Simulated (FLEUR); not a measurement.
**GdAg: exchange couplings by hand from total energies**

Aim: get Heisenberg couplings of GdAg from the energies of collinear orders, with pencil and paper, and test them on an order left out of the fit.

Main program and level: FLEUR MaX-R8.1; PBE with U = 6.7 eV, J = 0.7 eV on Gd f; all-electron FLAPW, Dirac cores, scalar-relativistic bands.

### 1. Set-up

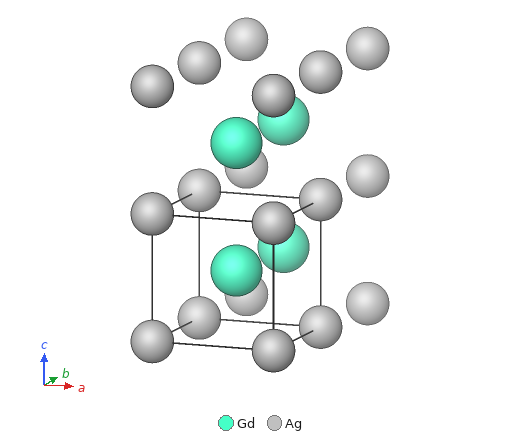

Start, viewed slightly off an axis; gadolinium teal, silver light grey. 1×2×2 cells are drawn. Some periodic images of atoms are drawn too.

Coordinates:

```cif
data_structure
_symmetry_space_group_name_H-M 'P 1'
_symmetry_Int_Tables_number 1
_cell_length_a 3.6530
_cell_length_b 3.6530
_cell_length_c 3.6530
_cell_angle_alpha 90.000
_cell_angle_beta 90.000
_cell_angle_gamma 90.000
_cell_volume 48.75
loop_
_atom_site_label
_atom_site_type_symbol
_atom_site_fract_x
_atom_site_fract_y
_atom_site_fract_z
_atom_site_occupancy
Gd1 Gd 0.50000 0.50000 0.50000 1
Ag2 Ag 0.00000 0.00000 0.00000 1
```

### 2. The parallel order

All energies count from this run. A Hubbard U acts on the open shell, since semilocal functionals spread its electrons too much.

The file n_mmp_mat seeds the f occupations with whole cubic orbitals by Hund's first rule, so that the U acts from the first pass. inpgen writes inp.xml from crystal.txt; cutoffs, mixing, functional, smearing and local orbitals are then set in the file. The k list default-1 (kpts.xml, not shown) is a Γ-centred 6×6×6 mesh; where the ranks do not divide the number of points, some are split in two of half the weight.

inp.xml

```
<?xml version="1.0" encoding="UTF-8" standalone="no"?>
<fleurInput fleurInputVersion="0.39">
   <comment>
      GdAg
   </comment>
   <calculationSetup>
      <cutoffs Kmax="3.6" Gmax="10.8" GmaxXC="10.8" numbands="0"/>
      <scfLoop itmax="130" minDistance="0.0001" maxIterBroyd="15" imix="Anderson" alpha="0.05" precondParam="0.0" spinf="2.0" sdNocoIR="T"/>
      <coreElectrons ctail="T" frcor="F" kcrel="0" coretail_lmax="0"/>
      <xcFunctional name="pbe" relativisticCorrections="F"/>
      <magnetism jspins="2"/>
      <soc l_soc="F" theta="0.0" phi="0.0" spav="F"/>
      <expertModes spex="0" secvar="F"/>
      <geometryOptimization l_f="F" forcealpha="1.0" forcemix="BFGS" epsdisp="0.00001" epsforce="0.00001"/>
      <ldaU l_linMix="F" mixParam="0.05" spinf="1.0"/>
   </calculationSetup>
   <cell>
      <bzIntegration valenceElectrons="35.0" mode="hist" fermiSmearingEnergy="0.00110248">
         <kPointListSelection listName="default-1"/>
         <xi:include xmlns:xi="http://www.w3.org/2001/XInclude" href="kpts.xml"> </xi:include>
      </bzIntegration>
      <xi:include xmlns:xi="http://www.w3.org/2001/XInclude" href="sym.xml"> </xi:include>
      <bulkLattice scale="1.0">
         <bravaisMatrix>
            <row-1>    6.9031695331637994     0.0000000000000000     0.0000000000000000</row-1>
            <row-2>    0.0000000000000000     6.9031695331637994     0.0000000000000000</row-2>
            <row-3>    0.0000000000000000     0.0000000000000000     6.9031695331637994</row-3>
         </bravaisMatrix>
      </bulkLattice>
   </cell>
   <atomSpecies>
      <species name="Gadolinium7.001" element="Gd" atomicNumber="64">
         <mtSphere radius="2.8" gridPoints="925" logIncrement="0.014"/>
         <atomicCutoffs lmax="10" lnonsphr="8"/>
         <electronConfig flipSpins="F">
            <coreConfig>(1s1/2) (2s1/2) (2p1/2) (2p3/2) (3s1/2) (3p1/2) (3p3/2) (4s1/2) (3d3/2) (3d5/2) (4p1/2) (4p3/2) (4d3/2) (4d5/2)</coreConfig>
            <valenceConfig>(5s1/2) (5p1/2) (5p3/2) (6s1/2) (4f5/2) (4f7/2) (5d3/2) (5d5/2)</valenceConfig>
            <stateOccupation state="(4f5/2)" spinUp="2.5005" spinDown="0.4995"/>
            <stateOccupation state="(4f7/2)" spinUp="4.0" spinDown="0.0"/>
            <stateOccupation state="(5d3/2)" spinUp="0.4" spinDown="0.0"/>
            <stateOccupation state="(5d5/2)" spinUp="0.6" spinDown="0.0"/>
         </electronConfig>
         <energyParameters s="6" p="6" d="5" f="4"/>
         <ldaU l="3" U="6.7" J="0.7" l_amf="F"/>
         <lo type="SCLO" l="0" n="5" eDeriv="0"/>
         <lo type="SCLO" l="1" n="5" eDeriv="0"/>
      </species>
      <species name="Silver (Ag)" element="Ag" atomicNumber="47">
         <mtSphere radius="2.8" gridPoints="925" logIncrement="0.014"/>
         <atomicCutoffs lmax="10" lnonsphr="8"/>
         <electronConfig flipSpins="F">
            <coreConfig>(1s1/2) (2s1/2) (2p1/2) (2p3/2) (3s1/2) (3p1/2) (3p3/2) (4s1/2) (3d3/2) (3d5/2)</coreConfig>
            <valenceConfig>(4p1/2) (4p3/2) (5s1/2) (4d3/2) (4d5/2)</valenceConfig>
            <stateOccupation state="(5s1/2)" spinUp="0.500000" spinDown="0.500000"/>
         </electronConfig>
         <energyParameters s="5" p="5" d="4" f="4"/>
         <lo type="SCLO" l="1" n="4" eDeriv="0"/>
      </species>
   </atomSpecies>
   <atomGroups>
      <atomGroup species="Gadolinium7.001">
         <relPos label="                   1">1.000/2.000 1.000/2.000 1.000/2.000</relPos>
         <force calculate="T" relaxXYZ="TTT"/>
      </atomGroup>
      <atomGroup species="Silver (Ag)">
         <relPos label="                   2">.0000000000 .0000000000 .0000000000</relPos>
         <force calculate="T" relaxXYZ="TTT"/>
      </atomGroup>
   </atomGroups>
   <output dos="F" band="F" slice="F">
      <bandDOS minEnergy="-.5*Htr" maxEnergy="0.5*Htr" sigma="0.015" storeEVData="T"/>
      <plotting iplot="0" polar="F">
         <plot TwoD="T" vec1="  1.0  0.0  0.0" vec2="  0.0  1.0  0.0" vec3="  0.0  0.0  1.0" zero="  0.0  0.0  0.0" file="plot"/>
      </plotting>
      <moessbauerParams electricFieldGradient="F" isomerShift="F" coreHyperfine="F" valenceHyperfine="F"/>
   </output>
</fleurInput>
```

crystal.txt

```
GdAg
&input film=F cartesian=F /
3.65300000000  0.00000000000  0.00000000000
0.00000000000  3.65300000000  0.00000000000
0.00000000000  0.00000000000  3.65300000000
1.8897261246
1.0 1.0 1.0

2
64 0.50000000000  0.50000000000  0.50000000000 : 7.001
47 0.00000000000  0.00000000000  0.00000000000

&kpt div1=6 div2=6 div3=6 gamma=T /
```

On the command line:

```
$ OMP_NUM_THREADS=1 inpgen -f crystal.txt > inpgen.log  # inp.xml is then edited as shown
$ OMP_NUM_THREADS=1 mpirun -n 4 fleur_MPI > fleur.log
```

The log of the run:

```text
Welcome to FLEUR        (www.flapw.de)
      MaX-Release 8.1          (www.max-centre.eu)

 ========== k-point set info ==========
 Selected k-point list: default-1
 k-point list type: mesh
 6 x 6 x 6
 Number of k points: 20

 [... set-up left out ...]
 Iteration:     1   Distance:      22.92499800 me/bohr^3
 Iteration:     2   Distance:      21.82721494 me/bohr^3
 Iteration:     3   Distance:      14.40965775 me/bohr^3
 Iteration:     4   Distance:       9.38579542 me/bohr^3
 Iteration:     5   Distance:       1.65515871 me/bohr^3
[...]
[... left out ...]
            <freeEnergy value="-16597.8817193066"/>
            <extrapolationTo0K value="-16597.8816015477"/>
         </totalEnergy>
         [... left out ...]
         <ldaUDensityMatrixConvergence>
            <distance spin="1" distance="0.000000"/>
            <distance spin="2" distance="0.000000"/>
         </ldaUDensityMatrixConvergence>
         <densityConvergence units="me/bohr^3">
            <chargeDensity spin="1" distance="0.0000357454"/>
            <chargeDensity spin="2" distance="0.0000307600"/>
            <overallChargeDensity distance="0.0000387866"/>
            <spinDensity distance="0.0000542533"/>
         </densityConvergence>
      </iteration>
```

Elapsed: 18 s, on 4 MPI ranks of Arm Neoverse V1, shared host; peak memory 0.24 GiB; 73 s of CPU time.

Spin moment in the muffin-tin sphere by atom:

| atom | spin moment in the muffin-tin sphere (μB) |
| --- | --- |
| Gd1 | 7.12 |
| Ag2 | -0.02 |

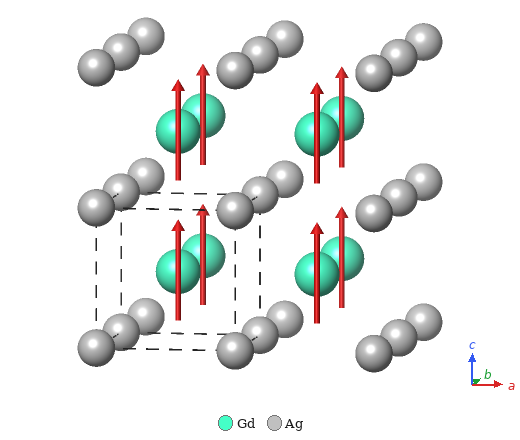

Spin moment in the muffin-tin sphere as arrows, the longest 7.12 μB. Up and down stand for the sign. Arrows give size and sign along the axis of quantisation, drawn up and down the page. 2×2×2 cells are drawn. Some periodic images of atoms are drawn too.

Read from the output:

```
free energy                                                       : -451651.3703 eV
program's band gap on this mesh (in a metal only a level spacing) : 0.02523 eV
magnetization                                                     : 7.203 μB
final state                                                       : ferromagnetic
```

After 24 cycles the largest moment stands at 7.12 μB.

### 3. The orders used for the fit

The other orders were run with the same settings, on meshes that hold the same points. Free energies are divided by the number of Gd atoms; q is in fractions of the reciprocal vectors of the first run's cell.

| order | atoms | mesh | free energy (eV) | eV per Gd | largest moment (μB) |
| --- | --- | --- | --- | --- | --- |
| F + | 2 | 6×6×6 | -451651.3703 | -451651.3703 | 7.12 |
| AF q=(0,1/2,1/2) +- | 4 | 6×3×6 | -903302.8064 | -451651.4032 | 7.23 |

### 4. Counting neighbours

With E = −Σ J e_i·e_j over ordered pairs of unit vectors, turning a neighbour from parallel to opposed costs 2J a Gd atom. So an order lies 2 Σ n J over the parallel one, n being the opposed neighbours in each shell.

| shell | distance (Å) | neighbours | opposed in AF q=(0,1/2,1/2) +- | opposed in AF q=(0,0,1/2) +- |
| --- | --- | --- | --- | --- |
| J1 | 3.65 | 6 | 4 | 2 |
| J2 | 5.17 | 12 | 8 | 8 |

Only J1 is kept.

### 5. Solving

```
2 × 4 × J1 = -32.9 meV    (AF q=(0,1/2,1/2) +-)
J1 = -4.11 meV
```

### 6. The test

The couplings now give the orders that were left out:

```
2 × 2 × (-4.11) = -16.4 meV    (AF q=(0,0,1/2) +-)
```

The runs themselves:

| order | atoms | mesh | free energy (eV) | eV per Gd | largest moment (μB) | over the parallel order (meV) | foretold (meV) |
| --- | --- | --- | --- | --- | --- | --- | --- |
| AF q=(0,0,1/2) +- | 4 | 6×6×3 | -903302.7821 | -451651.3910 | 7.19 | -20.7 | -16.4 |

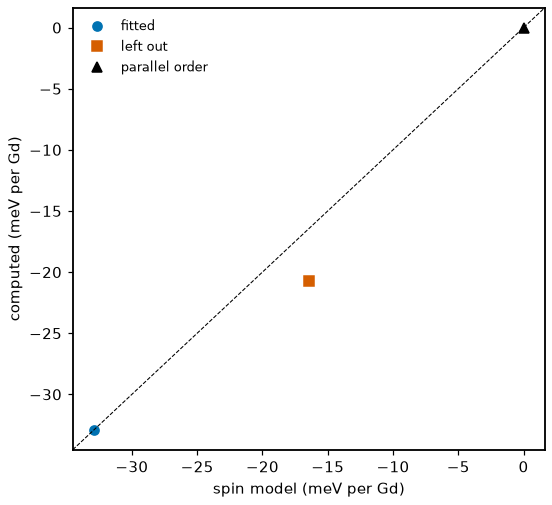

Computed energies of the orders against the model; the dashed line marks agreement.

### 7. One more shell

One try is to add the next shell, though changing moments can also cause the miss. Both differences then fix both couplings, and no order is left for a test.

```
2 × 4 × J1 + 2 × 8 × J2 = -32.9 meV    (AF q=(0,1/2,1/2) +-)
2 × 2 × J1 + 2 × 8 × J2 = -20.7 meV    (AF q=(0,0,1/2) +-)
J1 = -3.05 meV
J2 = -0.53 meV
```

### 8. What came out

```json
{
  "effective coupling of the reversed pairs, counted on J1 (Gd–Gd at 3.65 Å)": "-4.11 meV",
  "largest miss on the orders left out": "4.3 meV",
  "J1 with two shells": "-3.05 meV",
  "J2 with two shells": "-0.53 meV"
}
```

In words: The model misses the order left out by 4.3 meV, 13 % of the largest distance from the parallel order, so it holds only roughly. With the next shell added the couplings are J1 = -3.05 and J2 = -0.53 meV, untested. The largest moments of the orders differ by 1.5 % of the greatest. One difference fixes one number: it sums all reversed shells and need not be the coupling of the nearest one, even in sign. The f shell is half filled, so the spin-only picture is fair.

[Logs and program files are shortened in this print: banners, set-up blocks, solver, clock and traceback lines can be left out without a mark of their own.]

[Logs are printed without paths, hosts, clocks, repeated set-up lines and the standing remarks that a program may print on its own settings, such as how far it seeks lower states.]

[Hosts, paths, dates, database ids (printed as entryN), source tags and the programs' standing remarks are cut or masked in the printed files.]

[Where a cell is said to come from a database of computed structures, the database is the Materials Project.]
